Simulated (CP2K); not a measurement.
# BLYP-D3(BJ)/DZVP-MOLOPT-SR-GTH (core potential) run of CHFO (formyl fluoride)

Aim: the vertical singlet–triplet gap of CHFO (formyl fluoride) at BLYP-D3(BJ)/DZVP-MOLOPT-SR-GTH (core potential), from 2 runs. 

The results are computed with CP2K 2026.2.

1 further run of the same task is left out (set aside as unsound or not needed).

**The experiment to reproduce.**

From NIST CCCBDB, for the gas: dipole moment 2.02 D.

The results are compared with them further down.

### 1 Starting point

CHFO: 4 atoms, total charge 0, spin state singlet. As SMILES, `O=CF`. The coordinates come from a PBE0-D4/def2-TZVP relaxation.

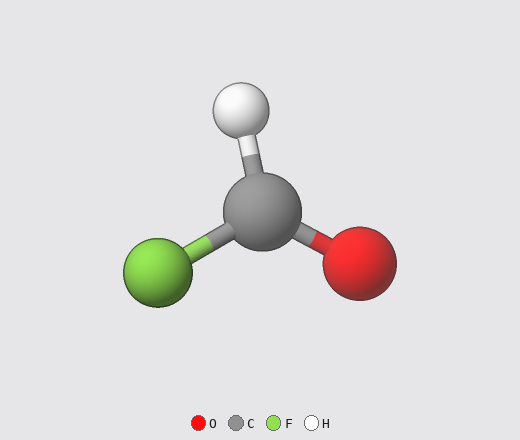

The structure, seen from a chosen angle (oxygen red, carbon grey, fluorine green, hydrogen white).

### 2 A single-point energy at BLYP-D3(BJ)/DZVP-MOLOPT-SR-GTH (core potential)

Contents of job.inp:

```
&GLOBAL
 PROJECT job
 RUN_TYPE ENERGY
 PRINT_LEVEL MEDIUM
&END GLOBAL

&FORCE_EVAL
 METHOD Quickstep
 &DFT
  BASIS_SET_FILE_NAME BASIS_MOLOPT
  POTENTIAL_FILE_NAME GTH_POTENTIALS
  CHARGE 0
  MULTIPLICITY 1
  ! Quickstep
  &QS
   METHOD GPW
   EPS_DEFAULT 1.0E-10
  &END QS
  &MGRID
   CUTOFF 400
   REL_CUTOFF 50
   NGRIDS 4
  &END MGRID
  &POISSON
   PERIODIC NONE
   POISSON_SOLVER MULTIPOLE
  &END POISSON
  ! self-consistent field
  &SCF
   SCF_GUESS ATOMIC
   EPS_SCF 1.0E-06
   MAX_SCF 150
   ADDED_MOS 3
   &DIAGONALIZATION
    ALGORITHM STANDARD
   &END DIAGONALIZATION
   &MIXING
    METHOD DIRECT_P_MIXING
    ALPHA 0.4
   &END MIXING
  &END SCF
  ! functional
  &XC
   &XC_FUNCTIONAL BLYP
   &END XC_FUNCTIONAL
   &VDW_POTENTIAL
    POTENTIAL_TYPE PAIR_POTENTIAL
    &PAIR_POTENTIAL
     TYPE DFTD3(BJ)
     PARAMETER_FILE_NAME dftd3.dat
     REFERENCE_FUNCTIONAL BLYP
     R_CUTOFF 15
    &END PAIR_POTENTIAL
   &END VDW_POTENTIAL
  &END XC
  ! extra output
  &PRINT
   &MOMENTS
    PERIODIC F
    REFERENCE COM
    MAX_MOMENT 1
   &END MOMENTS
   &MO ON
    ENERGIES T
    OCCUPATION_NUMBERS T
    NDIGITS 6
    &EACH
     QS_SCF 0
    &END EACH
    ADD_LAST NUMERIC
   &END MO
   &HIRSHFELD OFF
   &END HIRSHFELD
  &END PRINT
 &END DFT
 ! structure
 &SUBSYS
  ! vacuum box
  &CELL
   ABC [angstrom] 8.5 8.9 8.5
   PERIODIC NONE
  &END CELL
  &COORD
   O     -0.889340     0.201180     0.827740
   C     -0.046400     0.067520     0.021620
   F      0.585200    -1.091810    -0.181820
   H      0.350540     0.823120    -0.667550
  &END COORD
  &TOPOLOGY
   &CENTER_COORDINATES
   &END CENTER_COORDINATES
  &END TOPOLOGY
  &KIND O
   BASIS_SET DZVP-MOLOPT-SR-GTH-q6
   POTENTIAL GTH-BLYP-q6
  &END KIND
  &KIND C
   BASIS_SET DZVP-MOLOPT-SR-GTH-q4
   POTENTIAL GTH-BLYP-q4
  &END KIND
  &KIND F
   BASIS_SET DZVP-MOLOPT-SR-GTH-q7
   POTENTIAL GTH-BLYP-q7
  &END KIND
  &KIND H
   BASIS_SET DZVP-MOLOPT-SR-GTH-q1
   POTENTIAL GTH-BLYP-q1
  &END KIND
 &END SUBSYS
&END FORCE_EVAL
```

Command:

```sh
$ OMP_NUM_THREADS=1 cp2k.psmp job.inp > job.out
```

Standard output:

```text
CP2K| version string:                                       CP2K version 2026.2
[...]
 GLOBAL| Method name                                                        CP2K
[...]
 GLOBAL| Run type                                                         ENERGY
[...]
 DFT| Spin restricted Kohn-Sham (RKS) calculation                            RKS
 DFT| Multiplicity                                                             1
[...]
 DFT| Charge                                                                   0
[...]
 FUNCTIONAL| BECKE88:
 FUNCTIONAL| LYP:
[...]
 QS| Method:                                                                 GPW
[...]
 QS| Density cutoff [a.u.]:                                                200.0
[...]
 QS| Relative density cutoff [a.u.]:                                        25.0
[...]
                             - Atoms:                                          4
[...]
                             - Spherical basis functions:                     44
[...]
 Number of electrons:                                                         18
[...]
     1 P_Mix/Diag. 0.40E+00    0.5     0.97822862       -46.3003561382 -4.63E+01
[...]
    14 DIIS/Diag.  0.56E-06    0.5     0.00000038       -46.5155854444 -9.15E-12
  *** SCF run converged in    14 steps ***
[...]
  Overlap energy of the core charge distribution:               0.00000134468542
  Self energy of the core charge distribution:               -121.12121617711036
  Core Hamiltonian energy:                                     34.76965019191115
  Hartree energy:                                              50.03652122104321
  Exchange-correlation energy:                                -10.19798153136773
  Dispersion energy:                                           -0.00256049352533
  Total energy:                                               -46.51558544436364
[...]
                     Mulliken Population Analysis
 #  Atom  Element  Kind  Atomic population                           Net charge
       1     O        1          6.249849                             -0.249849
       2     C        2          3.664708                              0.335292
       3     F        3          7.150855                             -0.150855
       4     H        4          0.934588                              0.065412
 # Total charge                             18.000000                 -0.000000
[...]
  Dipole moment [Debye]
    X=  0.1047814E+01 Y=  0.9016164E+00 Z= -0.1406402E+01  Total=      1.9720021
 ENERGY| Total FORCE_EVAL ( QS ) energy [hartree]            -46.515585444363644
[...]
```

It took 8.7 s on 1 thread of Arm Neoverse V1, shared host; peak memory 0.59 GiB.

### 3 The triplet at the same level

Contents of gas.inp:

```
&FORCE_EVAL
 METHOD Quickstep
 &DFT
  BASIS_SET_FILE_NAME BASIS_MOLOPT
  POTENTIAL_FILE_NAME GTH_POTENTIALS
  CHARGE 0
  MULTIPLICITY 3
  UKS T
  # Quickstep
  &QS
   METHOD GPW
   EPS_DEFAULT 1.0E-10
  &END QS
  # plane-wave cutoff in Ry
  &MGRID
   CUTOFF 400
   REL_CUTOFF 50
   NGRIDS 4
  &END MGRID
  # cluster boundary conditions
  &POISSON
   PERIODIC NONE
   POISSON_SOLVER MULTIPOLE
  &END POISSON
  # self-consistent field
  &SCF
   SCF_GUESS ATOMIC
   EPS_SCF 1.0E-06
   MAX_SCF 30
   &OT ON
    MINIMIZER DIIS
    PRECONDITIONER FULL_ALL
   &END OT
   &OUTER_SCF
    EPS_SCF 1.0E-06
    MAX_SCF 8
   &END OUTER_SCF
  &END SCF
  # functional
  &XC
   &XC_FUNCTIONAL BLYP
   &END XC_FUNCTIONAL
   &VDW_POTENTIAL
    POTENTIAL_TYPE PAIR_POTENTIAL
    &PAIR_POTENTIAL
     TYPE DFTD3(BJ)
     PARAMETER_FILE_NAME dftd3.dat
     REFERENCE_FUNCTIONAL BLYP
     R_CUTOFF 15
    &END PAIR_POTENTIAL
   &END VDW_POTENTIAL
  &END XC
  # extra output
  &PRINT
   &MOMENTS
    PERIODIC F
    REFERENCE COM
    MAX_MOMENT 1
   &END MOMENTS
   &MO_CUBES
    NLUMO 3
    NHOMO -1
    WRITE_CUBE F
   &END MO_CUBES
   &HIRSHFELD OFF
   &END HIRSHFELD
  &END PRINT
 &END DFT
 # atoms, cell and kinds
 &SUBSYS
  &CELL
   ABC [angstrom] 8.5 8.9 8.5
   PERIODIC NONE
  &END CELL
  &COORD
   UNIT bohr
   O     -1.6806090     0.3801751     1.5642019
   C     -0.0876833     0.1275943     0.0408559
   F      1.1058677    -2.0632219    -0.3435900
   H      0.6624246     1.5554714    -1.2614867
  &END COORD
  &TOPOLOGY
   &CENTER_COORDINATES
   &END CENTER_COORDINATES
  &END TOPOLOGY
  &KIND O
   BASIS_SET DZVP-MOLOPT-SR-GTH-q6
   POTENTIAL GTH-BLYP-q6
  &END KIND
  &KIND C
   BASIS_SET DZVP-MOLOPT-SR-GTH-q4
   POTENTIAL GTH-BLYP-q4
  &END KIND
  &KIND F
   BASIS_SET DZVP-MOLOPT-SR-GTH-q7
   POTENTIAL GTH-BLYP-q7
  &END KIND
  &KIND H
   BASIS_SET DZVP-MOLOPT-SR-GTH-q1
   POTENTIAL GTH-BLYP-q1
  &END KIND
 &END SUBSYS
&END FORCE_EVAL

&GLOBAL
 PROJECT_NAME gas
 RUN_TYPE ENERGY
 PRINT_LEVEL MEDIUM
&END GLOBAL
```

Command:

```sh
$ OMP_NUM_THREADS=1 cp2k.psmp -i gas.inp > gas.out 2>&1
```

Standard output:

```text
CP2K| version string:                                       CP2K version 2026.2
[...]
 GLOBAL| Method name                                                        CP2K
[...]
 GLOBAL| Run type                                                         ENERGY
[...]
 DFT| Spin unrestricted (spin-polarized) Kohn-Sham calculation               UKS
 DFT| Multiplicity                                                             3
[...]
 DFT| Charge                                                                   0
[...]
 FUNCTIONAL| BECKE88:
 FUNCTIONAL| LYP:
[...]
 QS| Method:                                                                 GPW
[...]
 QS| Density cutoff [a.u.]:                                                200.0
[...]
 QS| Relative density cutoff [a.u.]:                                        25.0
[...]
                             - Atoms:                                          4
[...]
                             - Spherical basis functions:                     44
[...]
 Number of electrons:                                                         10
[...]
     1 OT DIIS     0.15E+00    1.1     0.13242438       -44.6004538545 -4.46E+01
[...]
     7 OT DIIS     0.15E+00    1.1     0.00000078       -46.3221810186 -7.94E-10
  *** SCF run converged in     7 steps ***
[...]
  Overlap energy of the core charge distribution:               0.00000134468603
  Self energy of the core charge distribution:               -121.12121617711036
  Core Hamiltonian energy:                                     35.09595221807240
  Hartree energy:                                              49.94331638125713
  Exchange-correlation energy:                                -10.23767429198620
  Dispersion energy:                                           -0.00256049352738
  Total energy:                                               -46.32218101860838
[...]
                     Mulliken Population Analysis
 #  Atom  Element  Kind  Atomic population (alpha,beta) Net charge  Spin moment
       1     O        1         3.524099     2.565636    -0.089735     0.958464
       2     C        2         2.301671     1.510229     0.188100     0.791441
       3     F        3         3.650665     3.522211    -0.172876     0.128453
       4     H        4         0.523565     0.401923     0.074511     0.121642
 # Total charge and spin       10.000000     8.000000     0.000000     2.000000
[...]
  Dipole moment [Debye]
    X=  0.2272311E+00 Y=  0.9676551E+00 Z= -0.5972126E+00  Total=      1.1595918
[...]
 HOMO - LUMO gap [eV] :    1.891854
 ENERGY| Total FORCE_EVAL ( QS ) energy [hartree]            -46.322181018608383
[...]
```

Run time: 45 s. Hardware: 1 thread of Arm Neoverse V1, shared host; peak memory 0.74 GiB.

### 4 Results

At BLYP-D3(BJ)/DZVP-MOLOPT-SR-GTH (core potential):

| quantity | value |
| --- | --- |
| singlet: total energy | -46.51559 Eh |
| singlet: dipole moment | 1.97 D |
| singlet: HOMO energy | -7.66 eV |
| singlet: LUMO energy | -1.89 eV |
| singlet: HOMO–LUMO gap | 5.77 eV |
| singlet: dispersion energy | -6.72 kJ/mol |
| triplet: total energy | -46.32218 Eh |
| triplet: dipole moment | 1.16 D |
| triplet: HOMO energy (highest over α and β) | -2.45 eV |
| triplet: dispersion energy | -6.72 kJ/mol |
| triplet: ⟨S²⟩ | 2.005 |
| vertical energy of the triplet above the singlet | 5.263 eV |

**Reading.** At this shape the triplet lies 5.26 eV (508 kJ/mol) above the singlet. At BLYP-D3(BJ)/DZVP-MOLOPT-SR-GTH: The measured dipole moment is 2.02 D (NIST CCCBDB); the computed value is 0.05 D (2.4 %) too low.
